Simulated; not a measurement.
# Relaxation around a La vacancy in CaLa₂S₄

A La vacancy in CaLa₂S₄, a crystal with space group I4̄2d: charge state −3, in a supercell of 55 atoms. The atoms were relaxed with PBEsol.

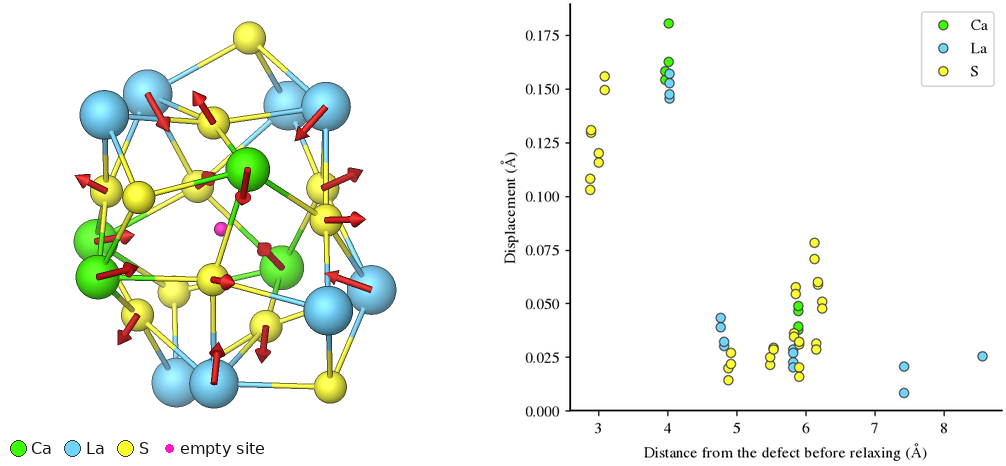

Left: the surroundings of the defect before relaxing, with arrows 8 times as long as the displacements. Right: how far each atom moves.

The nearest neighbours of the empty site are eight S. Their distance from it grows from 2.97 to 3.08 Å on average. The largest displacement is 0.18 Å; beyond 6.0 Å, half the shortest distance between a defect and its periodic image, no atom moves by more than 0.08 Å.

Cost of the run (relaxation of atoms, PBEsol, Ca8La15S32, 55 atoms, charge -3, k-mesh 1×1×1, cutoff 420 eV): 93 s of wall time on 4 threads of Arm Neoverse V1, shared host.
